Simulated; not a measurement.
# AlGaN₂: infrared lines

AlGaN₂ (space group P4̄m2, No. 115), a = 3.115 Å and c = 4.384 Å. The modes were computed with LDA from force constants that density-functional perturbation theory gave on 3 × 3 × 2 wavevectors (a plane-wave cutoff of 420 eV and 9 × 9 × 8 k-points), at the computed lattice constants. Each line is drawn with a width of 12 cm⁻¹, chosen for the plot; the lines are those of transverse modes, and the longitudinal ones of polar modes lie higher.

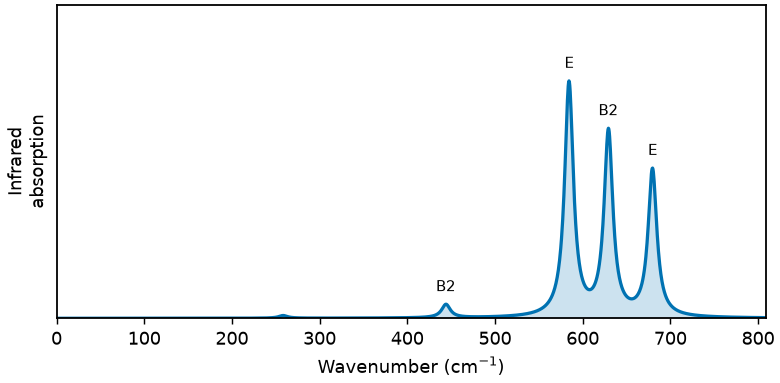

Of the 12 modes at the zone centre three are acoustic. The other 9 lie at six frequencies. In the infrared spectrum the E mode at 584.4 cm⁻¹ is the strongest.

| frequency (cm⁻¹) | modes | symmetry | infrared (strongest = 100) |
| --- | --- | --- | --- |
| 258.4 | 2 | E | 1.1 |
| 444.1 | 1 | B2 | 5.7 |
| 584.4 | 2 | E | 100 |
| 629.4 | 1 | B2 | 79 |
| 679.6 | 2 | E | 63 |
| 704.2 | 1 | A1 | 0 |

The run says nothing on whether this crystal structure is the stable one.

Measured cost: 2.6 min on 2 threads of AMD EPYC 9R45 (Zen 5), shared host (DFPT phonons, LDA, AlGaN2, 4 atoms, k-mesh 9×9×8, cutoff 420 eV, q-mesh 3×3×2).
